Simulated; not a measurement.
## Run report: CH6Si, geometry relaxation

CH6Si, computed with RKS PBE0-D4/def2-TZVP.

Figures and captions count atoms from 1; the log counts them from 0 in places.

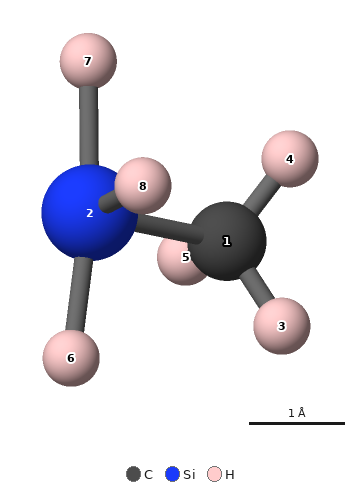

*The structure as given in the input (ball-and-stick view, seen at a tilt; atoms are numbered from 1 in the order of the input).*

## The input
```yaml
crystal:
  periodic: [false, false, false]
  atoms:
    - {symbol: C, position_ang: [-0.134428, -0.427419, 1.250663]}
    - {symbol: Si, position_ang: [-0.042813, 0.465138, -0.450235]}
    - {symbol: H, position_ang: [-0.952111, -0.041737, 1.870210]}
    - {symbol: H, position_ang: [0.811742, -0.366118, 1.799193]}
    - {symbol: H, position_ang: [-0.338037, -1.489739, 1.063926]}
    - {symbol: H, position_ang: [-1.590229, 0.734294, -0.508492]}
    - {symbol: H, position_ang: [1.541027, 0.118716, -0.597084]}
    - {symbol: H, position_ang: [0.286266, 1.944781, -0.243661]}
basis:
  gaussian: {orbitals: def2-TZVP}
hamiltonian: {xc: pbe0, dispersion: d4}
relax: {f_tol: 0.005, max_steps: 200}
```

Run on 4 threads of Intel Xeon, 15 GiB of memory available, shared host.

Run as:
```bash
dft run in.yaml --threads 4 --pin off --events-out ev --progress --plain --max-ram 9574MiB
```

## The program's output
```
Functional definition: PBE0
  name "PBE0"
  cite "Adamo & Barone, J. Chem. Phys. 110, 6158 (1999) doi:10.1063/1.478522"
  cite "Perdew, Burke & Ernzerhof, Phys. Rev. Lett. 77, 3865 (1996) doi:10.1103/PhysRevLett.77.3865"
  parent pbe
  parameter a = 0.25
  parameter kappa = 0.804
  parameter beta = 0.06672455060314922
  exchange = (1 - a)*pbe_x(kappa = kappa, mu = beta*pi^2/3) + a*exact_x
  correlation = pbe_c(beta = beta)
712 factors; their error is unknown
mean field evaluation 1: about -9000.5691 eV, gradient 4.9e1 eV
mean field evaluation 2: about -8997.0724 eV, gradient 5.7e1 eV
mean field evaluation 4: about -9006.2663 eV, gradient 9.6e-1 eV
mean field evaluation 8: about -9006.2960 eV, gradient 2.1e-1 eV
mean field -9006.29606933 eV, -330.9752758610 hartree, gradient 6.6e-5 eV, S^2 0.000000; 0 other end points of the search recorded, 0 dependent functions left out
the calculation of the forces begins
reference -9006.29609811 eV, -330.9752769187 hartree; 13, 13 occupied and 91, 91 virtual orbitals, 712 factors
relax step   1: F+E_penalty+E_count = -9006.38212172 eV  Δ(F+E_penalty+E_count) = +0.000e0 eV  max|allowed force component| = 3.494e0 eV/Å  Δτ_max = 0.0000 Å  (23 SCF iters, accepted)
these checks for a lower state are left out or cut short: starts, cluster_reference, orbital_swaps, neighbouring_geometries, increment
712 factors; their error is unknown
mean field evaluation 16: about -9007.2763 eV, gradient 6.6e0 eV
mean field -9007.43730581 eV, -331.0172155280 hartree, gradient 5.9e-6 eV, S^2 0.000000; 0 other end points of the search recorded, 0 dependent functions left out
the calculation of the forces begins
reference -9007.43733377 eV, -331.0172165559 hartree; 13, 13 occupied and 91, 91 virtual orbitals, 712 factors
relax step   2: F+E_penalty+E_count = -9007.52245857 eV  Δ(F+E_penalty+E_count) = -1.140e0 eV  max|allowed force component| = 1.680e0 eV/Å  Δτ_max = 0.1949 Å  (27 SCF iters, accepted)
these checks for a lower state are left out or cut short: starts, cluster_reference, orbital_swaps, neighbouring_geometries, increment
712 factors; their error is unknown
mean field -9008.04091637 eV, -331.0393978072 hartree, gradient 2.5e-5 eV, S^2 0.000000; 0 other end points of the search recorded, 0 dependent functions left out
the calculation of the forces begins
reference -9008.04094491 eV, -331.0393988560 hartree; 13, 13 occupied and 91, 91 virtual orbitals, 712 factors
relax step   3: F+E_penalty+E_count = -9008.12562425 eV  Δ(F+E_penalty+E_count) = -6.032e-1 eV  max|allowed force component| = 8.006e-1 eV/Å  Δτ_max = 0.1949 Å  (26 SCF iters, accepted)
these checks for a lower state are left out or cut short: starts, cluster_reference, orbital_swaps, neighbouring_geometries, increment
712 factors; their error is unknown
mean field evaluation 32: about -9008.2436 eV, gradient 2.1e-1 eV
mean field -9008.24370290 eV, -331.0468500747 hartree, gradient 2.3e-5 eV, S^2 0.000000; 0 other end points of the search recorded, 0 dependent functions left out
the calculation of the forces begins
reference -9008.24373143 eV, -331.0468511230 hartree; 13, 13 occupied and 91, 91 virtual orbitals, 712 factors
relax step   4: F+E_penalty+E_count = -9008.32783286 eV  Δ(F+E_penalty+E_count) = -2.022e-1 eV  max|allowed force component| = 7.564e-1 eV/Å  Δτ_max = 0.2000 Å  (25 SCF iters, accepted)
these checks for a lower state are left out or cut short: starts, cluster_reference, orbital_swaps, neighbouring_geometries, increment
712 factors; their error is unknown
mean field -9008.32657565 eV, -331.0498955922 hartree, gradient 2.2e-5 eV, S^2 0.000000; 0 other end points of the search recorded, 0 dependent functions left out
the calculation of the forces begins
reference -9008.32660423 eV, -331.0498966423 hartree; 13, 13 occupied and 91, 91 virtual orbitals, 712 factors
relax step   5: F+E_penalty+E_count = -9008.41092436 eV  Δ(F+E_penalty+E_count) = -8.309e-2 eV  max|allowed force component| = 2.560e-1 eV/Å  Δτ_max = 0.0926 Å  (26 SCF iters, accepted)
these checks for a lower state are left out or cut short: starts, cluster_reference, orbital_swaps, neighbouring_geometries, increment
712 factors; their error is unknown
mean field -9008.33027672 eV, -331.0500316040 hartree, gradient 2.3e-5 eV, S^2 0.000000; 0 other end points of the search recorded, 0 dependent functions left out
the calculation of the forces begins
reference -9008.33030532 eV, -331.0500326549 hartree; 13, 13 occupied and 91, 91 virtual orbitals, 712 factors
relax step   6: F+E_penalty+E_count = -9008.41454217 eV  Δ(F+E_penalty+E_count) = -3.618e-3 eV  max|allowed force component| = 1.824e-1 eV/Å  Δτ_max = 0.0198 Å  (25 SCF iters, accepted)
these checks for a lower state are left out or cut short: starts, cluster_reference, orbital_swaps, neighbouring_geometries, increment
712 factors; their error is unknown
mean field -9008.33113014 eV, -331.0500629665 hartree, gradient 2.3e-5 eV, S^2 0.000000; 0 other end points of the search recorded, 0 dependent functions left out
the calculation of the forces begins
reference -9008.33115876 eV, -331.0500640183 hartree; 13, 13 occupied and 91, 91 virtual orbitals, 712 factors
relax step   7: F+E_penalty+E_count = -9008.41543093 eV  Δ(F+E_penalty+E_count) = -8.888e-4 eV  max|allowed force component| = 2.874e-3 eV/Å  Δτ_max = 0.0079 Å  (27 SCF iters, accepted)
712 factors; their error is unknown
mean field evaluation 64: about -9008.3039 eV, gradient 6.4e-2 eV
```

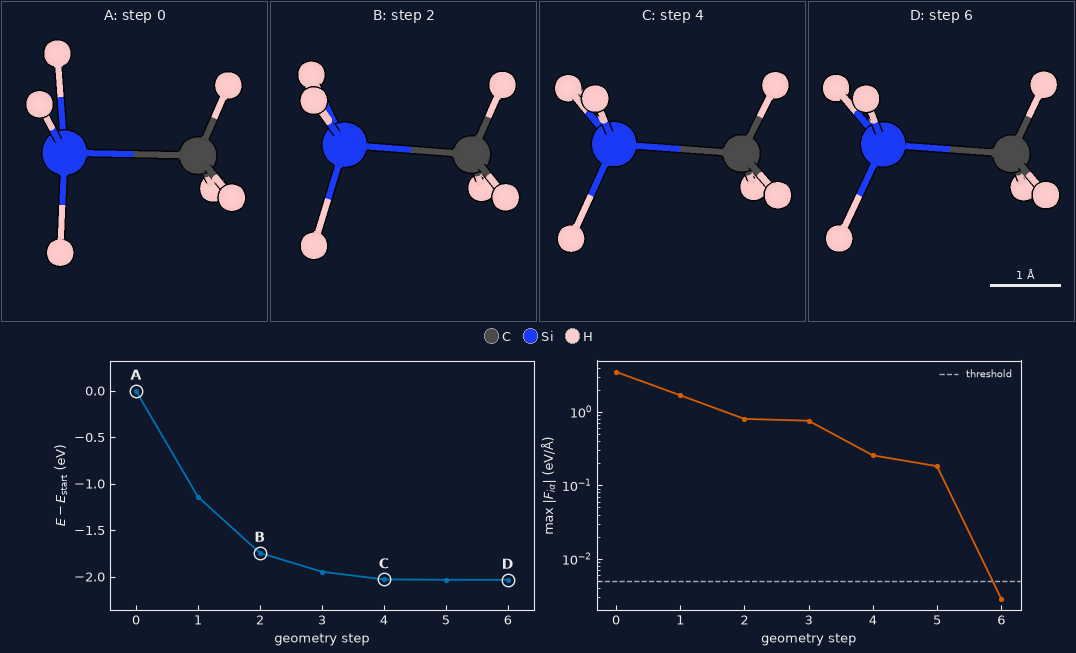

*Frames of the relaxation (ball-and-stick view, seen at a tilt) above the curves, on which the letters mark them (the first geometry is step 0 here and step 1 in the log).*

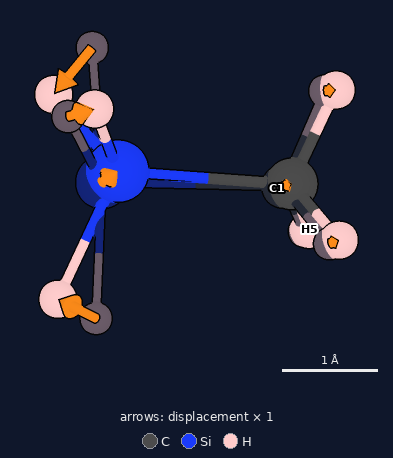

*Start (faint) and end (solid) with the displacements as orange arrows, at true length (ball-and-stick view, seen at a tilt). The two geometries are laid on each other by the best rigid fit.*

H7 moves most after the best rigid fit: 0.64 Å. By element the largest moves are H 0.64 Å, Si 0.27 Å, C 0.10 Å. Distances before and after: Si2–H7 1.628 → 1.488 Å, Si2–H6 1.572 → 1.488 Å, C1–Si2 1.923 → 1.871 Å, Si2–H8 1.530 → 1.488 Å. Among the angles that change: H6–Si2–H7 172.3° → 108.2°, C1–Si2–H7 91.6° → 110.7°, H7–Si2–H8 90.5° → 108.2°. The energy falls by 2.033 eV in 6 geometry steps. Largest force component: 3.5 eV/Å at the start, 0.0029 eV/Å at the end. (Atoms are counted from 1 in the order of the input.)

```
mean field -9008.33113014 eV, -331.0500629665 hartree, gradient 2.6e-5 eV, S^2 0.000000; 1 other end points of the search recorded, 0 dependent functions left out
the calculation of the forces begins
reference -9008.33115876 eV, -331.0500640183 hartree; 13, 13 occupied and 91, 91 virtual orbitals, 712 factors
Total energy: -9008.41545956 eV, -331.0531620153 hartree
Atom 0 at    -0.125735    -0.407461     1.356013 Å, force    -0.000055    -0.002874     0.002062 eV/Å
Atom 1 at     0.013430     0.587097    -0.222284 Å, force    -0.000989    -0.000493     0.000106 eV/Å
Atom 2 at    -0.931765    -0.025323     1.986252 Å, force    -0.000821     0.001356    -0.001586 eV/Å
Atom 3 at     0.803497    -0.360205     1.928047 Å, force     0.000993     0.000724    -0.001440 eV/Å
Atom 4 at    -0.335572    -1.456525     1.135800 Å, force     0.000260     0.001470    -0.000140 eV/Å
Atom 5 at    -1.254015     0.520748    -0.999259 Å, force     0.000246    -0.000482    -0.000214 eV/Å
Atom 6 at     1.111987     0.063560    -1.078731 Å, force     0.000045    -0.000455    -0.000352 eV/Å
Atom 7 at     0.299588     2.016024     0.078683 Å, force     0.000321     0.000754     0.001563 eV/Å
Dipole moment:    -0.012852    -0.092141     0.146296 e Å
```

## Trajectory as extended XYZ (Å, eV, eV/Å), 7 frames, from step=1 to step=7
```
8
Properties=species:S:1:pos:R:3:forces:R:3 step=1 energy=-9006.38212
C    -0.1344   -0.4274    1.2507   -0.0731   0.1985  -0.2922
Si   -0.0428    0.4651   -0.4502    1.0831   1.5353   3.4941
H    -0.9521   -0.0417    1.8702    0.1212  -0.0517  -0.0451
H     0.8117   -0.3661    1.7992   -0.1194   0.0115  -0.0622
H    -0.3380   -1.4897    1.0639    0.0152   0.0446   0.0569
H    -1.5902    0.7343   -0.5085    0.9478  -0.9456  -1.6307
H     1.5410    0.1187   -0.5971   -1.8192  -0.3980  -1.5378
H     0.2863    1.9448   -0.2437   -0.1556  -0.3947   0.0170
8
Properties=species:S:1:pos:R:3:forces:R:3 step=2 energy=-9007.52246
C    -0.1353   -0.4314    1.2982    0.0309   0.2604  -0.1785
Si   -0.0032    0.5538   -0.3019    0.2271   0.1557   1.0227
H    -0.9576   -0.0498    1.9034    0.0520  -0.0596   0.2010
H     0.8126   -0.3742    1.8330   -0.0509  -0.0503   0.2256
H    -0.3369   -1.4862    1.0690    0.0323   0.1815  -0.0168
H    -1.5339    0.6524   -0.6660    1.3833  -0.5870  -0.8492
H     1.4408    0.0656   -0.7556   -1.6799   0.0301  -0.7347
H     0.2950    2.0077   -0.1957    0.0052   0.0694   0.3299
8
Properties=species:S:1:pos:R:3:forces:R:3 step=3 energy=-9008.12562
C    -0.1309   -0.4179    1.3285    0.0304   0.0928   0.0437
Si    0.0114    0.5864   -0.2296   -0.0865  -0.0427  -0.0483
H    -0.9538   -0.0537    1.9399    0.0140  -0.0355   0.2434
H     0.8115   -0.3809    1.8718   -0.0174  -0.0449   0.2621
H    -0.3337   -1.4624    1.0632    0.0239   0.1389   0.0038
H    -1.4066    0.5811   -0.7915    0.7936  -0.2993  -0.4454
H     1.2825    0.0529   -0.8685   -0.8006  -0.0039  -0.4482
H     0.3011    2.0325   -0.1292    0.0426   0.1945   0.3890
8
Properties=species:S:1:pos:R:3:forces:R:3 step=4 energy=-9008.32783
C    -0.1266   -0.4004    1.3428    0.0168  -0.0111  -0.0442
Si    0.0134    0.5916   -0.2237   -0.0243   0.0863  -0.3317
H    -0.9169   -0.0858    1.9933   -0.5976   0.5112   0.3566
H     0.7689   -0.4084    1.9307    0.7564   0.2474   0.3125
H    -0.3306   -1.4389    1.1623   -0.1495  -0.6641  -0.5014
H    -1.2997    0.5614   -0.9555    0.3293  -0.1688  -0.0277
H     1.1718    0.0830   -1.0324   -0.3444  -0.0493  -0.0267
H     0.3010    2.0355   -0.0330    0.0133   0.0485   0.2625
8
Properties=species:S:1:pos:R:3:forces:R:3 step=5 energy=-9008.41092
C    -0.1242   -0.3941    1.3507   -0.0310  -0.2560   0.1977
Si    0.0150    0.5953   -0.2192    0.0172   0.1109  -0.0783
H    -0.9317   -0.0437    1.9941   -0.0472   0.1094  -0.0030
H     0.7977   -0.3753    1.9329    0.0782   0.0804  -0.0026
H    -0.3328   -1.4420    1.1212   -0.0057  -0.0106  -0.0639
H    -1.2549    0.5124   -0.9885   -0.0108   0.0183  -0.0258
H     1.1107    0.0524   -1.0661    0.0096   0.0211  -0.0204
H     0.3015    2.0328    0.0595   -0.0103  -0.0735  -0.0039
8
Properties=species:S:1:pos:R:3:forces:R:3 step=6 energy=-9008.41454
C    -0.1259   -0.4101    1.3621    0.0176   0.1390  -0.1824
Si    0.0135    0.5895   -0.2204   -0.0001  -0.0545   0.0659
H    -0.9333   -0.0264    1.9871   -0.0218  -0.0064   0.0438
H     0.8047   -0.3620    1.9289    0.0214  -0.0118   0.0403
H    -0.3352   -1.4545    1.1290   -0.0122  -0.0618   0.0219
H    -1.2526    0.5192   -0.9979   -0.0148   0.0021  -0.0012
H     1.1099    0.0621   -1.0764    0.0114  -0.0010  -0.0029
H     0.3002    2.0202    0.0720   -0.0014  -0.0057   0.0146
8
Properties=species:S:1:pos:R:3:forces:R:3 step=7 energy=-9008.41543
C    -0.1257   -0.4075    1.3560   -0.0001  -0.0029   0.0021
Si    0.0134    0.5871   -0.2223   -0.0010  -0.0005   0.0001
H    -0.9318   -0.0253    1.9863   -0.0008   0.0014  -0.0016
H     0.8035   -0.3602    1.9280    0.0010   0.0007  -0.0014
H    -0.3356   -1.4565    1.1358    0.0003   0.0015  -0.0001
H    -1.2540    0.5207   -0.9993    0.0002  -0.0005  -0.0002
H     1.1120    0.0636   -1.0787    0.0000  -0.0005  -0.0004
H     0.2996    2.0160    0.0787    0.0003   0.0008   0.0016
```

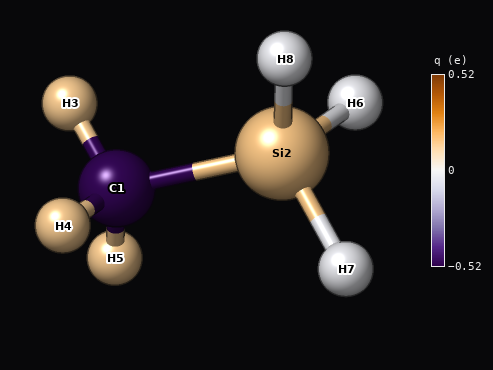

*Mulliken charges, as the colour of each atom (ball-and-stick view, seen at a tilt; atoms are numbered from 1 in the order of the input; Mulliken charges depend strongly on the basis).*

By element: C −0.50, Si +0.16 and H −0.03 to +0.14 e.

## Key numbers

- outcome: converged
- total energy: −9008.4155 eV
- mean-field energy: −9008.3312 eV
- dispersion energy: −0.0843 eV
- SCF solution under orbital rotations: stable
- largest force (length of the vector) at the end: 0.004 eV/Å
- dipole moment: 0.83 D
- wall time: 3 s (CPU time 9.9 s)
- peak memory: 0.46 GiB
